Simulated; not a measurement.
**C₂HCl₃Ti: reading failed and doubtful runs**

4 inputs were typed for C₂HCl₃Ti. Each is run as it stands; the log then has to tell whether the result can be used.

The runs use an electronic-structure code, Gaussian basis; the settings change from run to run.

### Step 1. The relaxed structure

The geometry comes from an earlier relaxation with PBE0-D4 in a triple-zeta def2 set; it is a stationary point, not always the lowest conformer.

7 atoms, charge 0, spin multiplicity 1.

Atoms are counted from 1 here; the program's logs count them from 0.

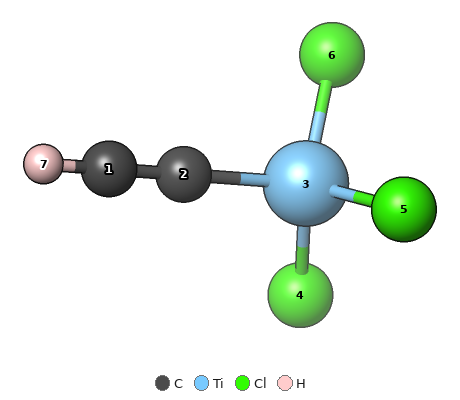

The geometry (carbon dark grey, titanium blue, chlorine green, hydrogen pink); atoms are numbered from 1 in the order of the file.

### Step 2. Input 1

in.yaml

```yaml
crystal:
  periodic: [false, false, false]
  atoms:
    - {symbol: C, position_ang: [1.610960, -1.296357, 0.550267]}
    - {symbol: C, position_ang: [0.696421, -0.561821, 0.232914]}
    - {symbol: Ti, position_ang: [-0.801239, 0.640740, -0.287874]}
    - {symbol: Cl, position_ang: [-2.419938, -0.612500, -0.989690]}
    - {symbol: Cl, position_ang: [-0.068237, 1.942015, -1.854002]}
    - {symbol: Cl, position_ang: [-1.371065, 1.761352, 1.473634]}
    - {symbol: H, position_ang: [2.414397, -1.941528, 0.829052]}
basis:
  gaussian: {orbitals: def2-TZVPD, fitting: {mean_field: cc-pVTZ-jkfit}, final_grid: {core_spheres: 20, valence_spheres: 16, degree: 47}}
hamiltonian: {xc: {name: r2SCAN50}, dispersion: d4}
```

Run with:

```
$ dft run in.yaml --threads 4 --pin off --events-out ev --progress --plain --max-ram 10444MiB
```

The program printed:

```text
Functional definition: r2SCAN50
  name "r2SCAN50"
  cite "Bursch, Neugebauer, Ehlert & Grimme, J. Chem. Phys. 156, 134105 (2022) doi:10.1063/5.0086040"
  cite "Furness, Kaplan, Ning, Perdew & Sun, J. Phys. Chem. Lett. 11, 8208 (2020) doi:10.1021/acs.jpclett.0c02405"
  cite "Furness, Kaplan, Ning, Perdew & Sun, J. Phys. Chem. Lett. 11, 9248 (2020) doi:10.1021/acs.jpclett.0c03077"
  parent r2scan
  parameter a = 0.5
  parameter k0 = 0.174
  parameter k1 = 0.065
  parameter a1 = 4.9479
  exchange = (1 - a)*r2scan_x(k0 = k0, k1 = k1, a1 = a1) + a*exact_x
  correlation = r2scan_c
Error: <dir> the basis set cc-pVTZ-JKFIT has no functions for Ti
```

Wall time 0.3 s (4 threads of Arm Neoverse V1, shared host).

What is wrong: Refused before any calculation. The fitting set named has no entry for an element of this molecule. Cure: leave the fitting key out, or name a set that covers all elements and suits the basis.

### Step 3. Input 2

in.yaml

```yaml
crystal:
  periodic: [false, false, false]
  atoms:
    - {symbol: C, position_ang: [1.610960, -1.296357, 0.550267]}
    - {symbol: C, position_ang: [0.696421, -0.561821, 0.232914]}
    - {symbol: Ti, position_ang: [-0.801239, 0.640740, -0.287874]}
    - {symbol: Cl, position_ang: [-2.419938, -0.612500, -0.989690]}
    - {symbol: h, position_ang: [-0.068237, 1.942015, -1.854002]}
    - {symbol: Cl, position_ang: [-1.371065, 1.761352, 1.473634]}
    - {symbol: H, position_ang: [2.414397, -1.941528, 0.829052]}
basis:
  gaussian: {orbitals: def2-SVP}
magnetization: {spin_polarized: true, initial_magnetization: 2}
hamiltonian: {xc: {name: PBE0-DH}}
scf: {lower_state_search: light}
output: {forces: true}
```

Same command.

The program printed:

```text
Error: YAML parse error: error: line 8 column 16: `h` is not an element symbol (H … Og, case-exact)
  --> <input>:8:16
   |
 6 |     - {symbol: Ti, position_ang: [-0.801239, 0.640740, -0.287874]}
 7 |     - {symbol: Cl, position_ang: [-2.419938, -0.612500, -0.989690]}
 8 |     - {symbol: h, position_ang: [-0.068237, 1.942015, -1.854002]}
   |                ^ `h` is not an element symbol (H … Og, case-exact)
 9 |     - {symbol: Cl, position_ang: [-1.371065, 1.761352, 1.473634]}
10 |     - {symbol: H, position_ang: [2.414397, -1.941528, 0.829052]}
   |
```

It took 0.05 s on 4 threads of Arm Neoverse V1, shared host.

**Diagnosis.** The program refused the input. An element symbol is wrong. It also asks for charge 0 and multiplicity 3, another species or state than the molecule above. To mend it, correct the symbol, and set charge and spin to those of the species named.

### Step 4. Input 3

in.yaml

```yaml
crystal:
  periodic: [false, false, false]
  atoms:
    - {symbol: C, position_ang: [1.610960, -1.296357, 0.550267]}
    - {symbol: C, position_ang: [0.696421, -0.561821, 0.232914]}
    - {symbol: Ti, position_ang: [-0.801239, 0.640740, -0.287874]}
    - {symbol: Cl, position_ang: [-2.419938, -0.612500, -0.989690]}
    - {symbol: Cl, position_ang: [-0.068237, 1.942015, -1.854002]}
    - {symbol: Cl, position_ang: [-1.371065, 1.761352, 1.473634]}
    - {symbol: H, position_ang: [2.414397, -1.941528, 0.829052]}
basis:
  gaussian: {orbitals: def2-mTZVP, fitting: {mean_field: cc-pVTZ-jkfit}}
total_charge: 3
magnetization: {spin_polarized: true, initial_magnetization: 1}
hamiltonian: {xc: {name: HF}, pseudopotentials: {relativity: scalar}}
correlation: {method: rpa}
accuracy: high
```

The command is unchanged.

The program printed:

```text
Functional definition: HF
  name "HF"
  cite "Fock, Z. Phys. 61, 126 (1930) doi:10.1007/BF01340294"
  parent pbe
  exchange = exact_x
  correlation = 0
Error: <dir> the basis set cc-pVTZ-JKFIT has no functions for Ti
```

Wall time 0.1 s (4 threads of Arm Neoverse V1, shared host).

**Diagnosis.** Refused before any calculation. The fitting set named has no entry for an element of this molecule. Cure: leave the fitting key out, or name a set that covers all elements and suits the basis. The input also asks for charge 3 and multiplicity 2, not those of the species named; set them back first.

### Step 5. Input 4

in.yaml

```yaml
crystal:
  periodic: [false, false, false]
  atoms:
    - {symbol: D, position_ang: [1.638452, -1.326246, 0.552107]}
    - {symbol: C, position_ang: [0.687690, -0.597719, 0.262880]}
    - {symbol: Ti, position_ang: [-0.801602, 0.627341, -0.300085]}
    - {symbol: Cl, position_ang: [-2.380455, -0.592443, -0.954539]}
    - {symbol: Cl, position_ang: [-0.087847, 1.964081, -1.847223]}
    - {symbol: Cl, position_ang: [-1.392261, 1.774387, 1.502106]}
    - {symbol: H, position_ang: [2.439962, -1.951913, 0.840109]}
basis:
  gaussian: {orbitals: aug-cc-pVDZ}
total_charge: 1
magnetization: {spin_polarized: true, initial_magnetization: 1}
hamiltonian: {xc: {name: r2SCANh}}
output: {forces: true}
```

The command is unchanged.

The program printed:

```text
Error: YAML parse error: error: line 4 column 16: `D` is not an element symbol (H … Og, case-exact)
 --> <input>:4:16
  |
2 |   periodic: [false, false, false]
3 |   atoms:
4 |     - {symbol: D, position_ang: [1.638452, -1.326246, 0.552107]}
  |                ^ `D` is not an element symbol (H … Og, case-exact)
5 |     - {symbol: C, position_ang: [0.687690, -0.597719, 0.262880]}
6 |     - {symbol: Ti, position_ang: [-0.801602, 0.627341, -0.300085]}
  |
```

Run time: 0.05 s. Hardware: 4 threads of Arm Neoverse V1, shared host.

What is wrong: The program refused the input. An element symbol is wrong. It also asks for charge 1 and multiplicity 2, another species or state than the molecule above. Its coordinates are also moved off the relaxed structure. Fix: correct the symbol, and set charge and spin to those of the species named.

### Step 6. Summary

| input | level | ended | cause | time |
| --- | --- | --- | --- | --- |
| 1 | r2SCAN50/def2-TZVPD | refused | the fitting set named has no entry for an element of this molecule | 0.3 s |
| 2 | PBE0-DH/def2-SVP | refused | an element symbol is wrong | 0.05 s |
| 3 | RPA/def2-mTZVP | refused | the fitting set named has no entry for an element of this molecule | 0.1 s |
| 4 | r2SCANh/aug-cc-pVDZ | refused | an element symbol is wrong | 0.05 s |

4 refused. A refusal costs next to no computing time.
